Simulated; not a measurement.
# Run report: Cs2CaH4, single-point calculation

System: Cs2CaH4 (I4/mmm, 7 atoms in the cell).
Method: DFT, PBE, plane waves, PAW, no spin polarisation.

The structure derives from a Materials Project entry. The geometry comes from this level: PBE. It belongs to a series of runs on one base structure; here: volume +6%. Figures and captions count atoms from 1; the log counts them from 0 in places.

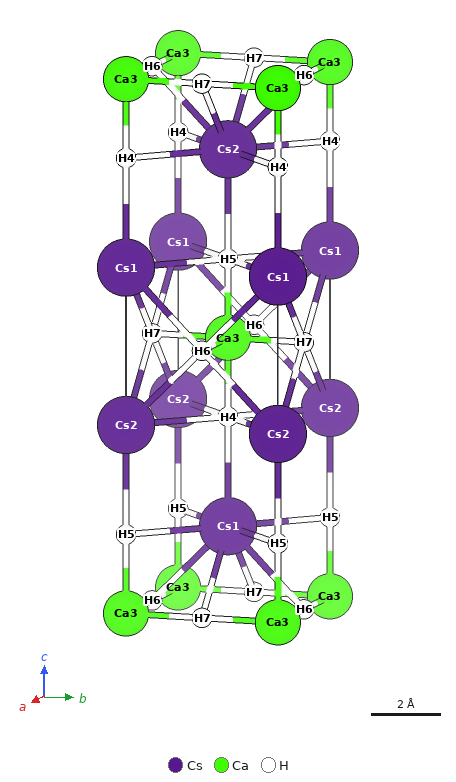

Figure 1. The structure as given in the input (ball-and-stick view of the cell 2 times as large as that of the calculation, set on its symmetry axes, seen slightly off an axis; atoms are numbered from 1 in the order of the input). An atom can appear more than once, as a periodic image.

### Input file
```yaml
crystal:
  lattice:
    - [-2.3551959562, 2.3551959562, 7.9550390867]
    - [2.3551959562, -2.3551959562, 7.9550390867]
    - [2.3551959562, 2.3551959562, -7.9550390867]
  atoms:
    - { symbol: Cs, position: [0.6472953972, 0.6472953972, 0.0] }
    - { symbol: Cs, position: [0.3527046028, 0.3527046028, 0.0] }
    - { symbol: Ca, position: [0.0, 0.0, 0.0] }
    - { symbol: H, position: [0.8522237106, 0.8522237106, 0.0] }
    - { symbol: H, position: [0.1477762894, 0.1477762894, 0.0] }
    - { symbol: H, position: [0.0, 0.5, 0.5] }
    - { symbol: H, position: [0.5, 0.0, 0.5] }
kpoints:
  mp_grid: { grid: [6, 6, 6] }
hamiltonian:
  xc: pbe
scf:
  occupations: { method: fixed }
  n_extra_bands: 5
output:
  forces: true
  stress: true
  eigenvalues: true
```

Hardware: 2 threads of Arm Neoverse V2, 24 GiB of memory available, shared host.

Launched with:
```bash
dft run input.yaml --threads 2 --pin off --max-ram 3686MiB --backend cpu --events-out ev --progress --plain --runs-dir out
```

### Output
```
basis.fft_grid_basis auto: the FFT boxes are laid along the combinations [[1, 0, 1], [0, 1, 1], [0, 0, 1]] of the cell's own vectors, 4.710, 4.710 and 8.624 Å long. The dense box has 32×32×60 points. Along the cell's own vectors, as sized, it would have 60×60×60, 3.52 times as many. Of the 16 symmetry operations that the crystal satisfies within crystal.symmetry.tolerance (time reversal apart; of a slab, those that keep its plane) the dense box along the cell's own vectors carries 16, and the one as laid loses 12 of those. basis.fft_grid_basis: typed keeps the cell's own vectors: state it where this run's energies or levels are differenced outside the engine with another run's, or held beside a run that keeps those vectors.
scf.n_extra_bands = 5 over 16 filled bands (N_el = 32.0): the run solves 21 bands
Engine: dft, aarch64-unknown-linux-gnu
Pseudopotentials: kind: paw
Pseudopotential: Cs, paw, valence charge 9, recommended cutoff 420 eV (normal), Cs.paw
Pseudopotential: Ca, paw, valence charge 10, recommended cutoff 420 eV (normal), Ca.paw
Pseudopotential: H, paw, valence charge 1, recommended cutoff 420 eV (normal), H.paw
Functional definition: PBE
  parameter kappa = 0.804
  parameter beta = 0.06672455060314922
  exchange = pbe_x(kappa = kappa, mu = beta*pi^2/3)
  correlation = pbe_c(beta = beta)
Crystal: 7 atoms, lattice volume = 176.505 Å³
Basis set: ecut = 420 eV, 3435 PW (Γ), FFT grids on a1+a3, a2+a3, a3, exchange–correlation on 64×64×120 points (8 copies of the dense FFT grid, shifted against one another)
Bands: 21, of which v1, the nominal top of the filled ones, is band 16 counted from 1 (15 counted from 0)
Symmetry: 16 space group operations
Space group: I4/mmm (ITA 139), of the structure as read, at distance tolerance 5.6e-5 Å
k-points: 30 of 216
Non-local potential: Cs, projectors of the file, l = 0: 3, l = 1: 2, l = 2: 2, l = 3: 2
Non-local potential: Ca, projectors of the file, l = 0: 3, l = 1: 2, l = 2: 2
Non-local potential: H, projectors of the file, l = 0: 2, l = 1: 1
PAW form: soft (Blöchl's): semilocal exchange-correlation on the pseudo side does not see the compensation charge
PAW one-centre angular grid: Cs, 194 points (default); XC on 64 Gauss nodes
PAW one-centre angular grid: Ca, 110 points (default); XC on 64 Gauss nodes
PAW one-centre angular grid: H, 110 points (default); XC on 64 Gauss nodes
Initial density: superposition of atomic densities (neutral atoms: chi_scale 0, normalization atom), corrected by the library's trained network
Initial wavefunctions: pseudopotential atomic-orbital guess
Functional: x = pbe(κ = 0.804, μ = 0.2195149727645171), c = pbe(β = 0.06672455060314922)
SCF iter   1: F=—  HF=-13224.208763 eV  |F-HF|=—  |Δ(HF+E_count)|=         —  Δρ=5.65e-4  dr2=7.26e-4  ethr=1.77e-3  ⟨swp⟩=5.1  Hψ=2741  notcnv=0  defer=75
preconditioner: auto → Resta (q_TF=auto, 2.053 Å⁻¹)  ε∞=2.8  [insulator: Δε(μ)=3.058 eV  Ē_g=9.267 eV  n_scr=32 (ndim 8)  ℏωp=12.5 eV  f_vac=0.031  ε∞_Penn≈2.8]
SCF iter   2: F=—  HF=-13224.210009 eV  |F-HF|=—  |Δ(HF+E_count)|=   1.25e-3  Δρ=2.90e-4  dr2=1.98e-4  ethr=2.27e-6  ⟨swp⟩=3.2  Hψ=1614  notcnv=0  defer=90
SCF iter   3: F=—  HF=-13224.210249 eV  |F-HF|=—  |Δ(HF+E_count)|=   2.40e-4  Δρ=1.07e-4  dr2=2.46e-5  ethr=6.19e-7  ⟨swp⟩=2.3  Hψ=1031  notcnv=0  defer=88
SCF iter   4: F=—  HF=-13224.210280 eV  |F-HF|=—  |Δ(HF+E_count)|=   3.10e-5  Δρ=2.85e-5  dr2=2.16e-6  ethr=7.70e-8  ⟨swp⟩=2.1  Hψ=907  notcnv=0  defer=79
SCF iter   5: F=—  HF=-13224.210282 eV  |F-HF|=—  |Δ(HF+E_count)|=   1.56e-6  Δρ=7.01e-6  dr2=1.52e-7  ethr=6.76e-9  ⟨swp⟩=2.0  Hψ=910  notcnv=0  defer=81
SCF iter   6: F=-13224.210282 eV  HF=-13224.210282 eV  |F-HF|=3.41e-9  |Δ(HF+E_count)|=   2.11e-7  Δρ=1.26e-6  dr2=2.94e-9  ethr=3.13e-10  ⟨swp⟩=14.2  Hψ=4777  notcnv=0
SCF 1 converged in 6 iterations: F = -13224.210282 eV  dr2 = 2.94e-9
  greatest PAW one-centre occupation: 0.995 electrons in one spin orbital (limit 2), on the Ca atom at site 2 (counted from 0), in its partial waves of l = 0
```

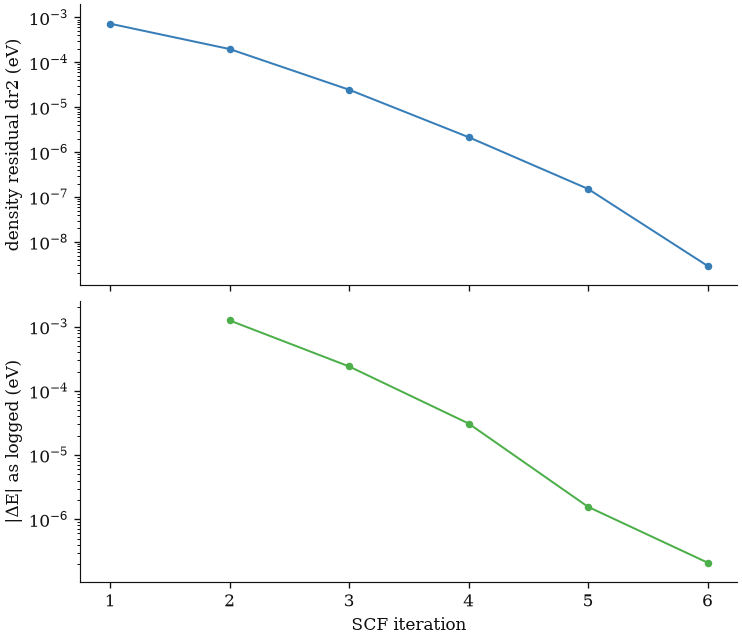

Figure 2. Convergence of the self-consistent field: density residual dr2 and size of the energy change against the SCF iteration. The residual falls at every step.

```
SCF converged after 6 iterations
Free energy (F): -13224.210282 eV
Harris-Foulkes:  -13224.210282 eV  (|F-HF|=3.41e-9)
Internal energy: -13224.210282 eV  (E = F + TS)
E sigma→0 (E₀):  -13224.210282 eV
Fermi energy:    2.554763 eV
--- Per-component energies (eV) ---
  E_band       = -299.107163
  E_kinetic    = 613.451154
  E_local      = -1523.719050  (includes V_loc(G=0)·N_el)
  E_nonlocal   = 128.804743
  E_hartree    = 530.328376
  E_xc         = -521.707370
  E_vxc        = -470.262739  (∫ρ·V_xc dr)
  E_paw        = -10993.394352  (= ΣΔE_a)
  E_vpaw       = -108.032176  (= ΣTr[D̂ρ^β])
  E_aug_tail   = -0.004528  (compensation charges beyond the density's cutoff)
  E_ewald      = -1457.969256
  E_smearing   = -0.000000  (= −TS)
  E_closure    = 0.000000  (closes the sum)
  Σ components = -13224.210282   (vs F -13224.210282, Δ=0.00e0)
--- Forces (eV/Å), atoms counted from 1 ---
  atom   1  Cs     0.00000000    -0.00000000    -0.04661990
  atom   2  Cs     0.00000000     0.00000000     0.04661990
  atom   3  Ca    -0.00000000     0.00000000     0.00000000
  atom   4  H      0.00000000     0.00000000     0.07203149
  atom   5  H      0.00000000    -0.00000000    -0.07203149
  atom   6  H      0.00000000     0.00000000     0.00000000
  atom   7  H      0.00000000     0.00000000     0.00000000
  max |Σ_I F_I| component: 1.39e-17 eV/Å
--- Stress (GPa, compression-positive) ---
       -0.899871       0.000000       0.000000
        0.000000      -0.899871       0.000000
        0.000000       0.000000      -0.914795
  P = ⅓ Tr σ = -0.9048 GPa (-9.048 kbar)
--- Band table (eV; the first three rows and the last of 30) ---
  k-point 0: bands = ["-36.7242", "-18.2220", "-18.1842", "-17.7367", "-17.7367", "-17.6970", "-5.3465", "-4.9589", "-4.9589", "-4.8792", "-4.8666", "-4.8666", "0.0868", "1.7959", "1.9106", "2.1025", "6.7371", "7.1539", "7.7567", "7.7567", "7.9729"]
  k-point 1: bands = ["-36.7239", "-18.2119", "-18.1787", "-17.7412", "-17.7392", "-17.6989", "-5.2943", "-5.0511", "-5.0330", "-4.9925", "-4.9297", "-4.8484", "0.4762", "1.8286", "2.1665", "2.2024", "6.3694", "6.8678", "6.9001", "7.5447", "7.6236"]
  k-point 2: bands = ["-36.7234", "-18.1881", "-18.1698", "-17.7503", "-17.7481", "-17.7007", "-5.2508", "-5.1753", "-5.1140", "-5.1034", "-5.0508", "-4.8882", "1.2184", "1.8915", "2.0847", "2.2395", "5.8887", "6.5248", "6.8630", "7.2973", "7.3041"]
  k-point 29: bands = ["-36.7242", "-18.2182", "-18.1880", "-17.7367", "-17.7367", "-17.6971", "-5.1454", "-5.1087", "-4.9726", "-4.9726", "-4.8520", "-4.8520", "0.3817", "1.6339", "1.7906", "1.9253", "7.2644", "7.6141", "7.7305", "7.7305", "7.9122"]
```

### Key numbers

| quantity | value |
| --- | --- |
| outcome | converged |
| space group (tolerance 0.01 Å) | I4/mmm (139) |
| electrons treated | 32 |
| free energy | −13224.2103 eV |
| Fermi energy | 2.555 eV |
| gap on the k-point mesh | 3.05 eV |
| pressure | −0.90 GPa |
| largest force (length of the vector) | 0.072 eV/Å |
| wall time | 3 s (CPU time 5.7 s) |
| peak memory | 0.43 GiB |
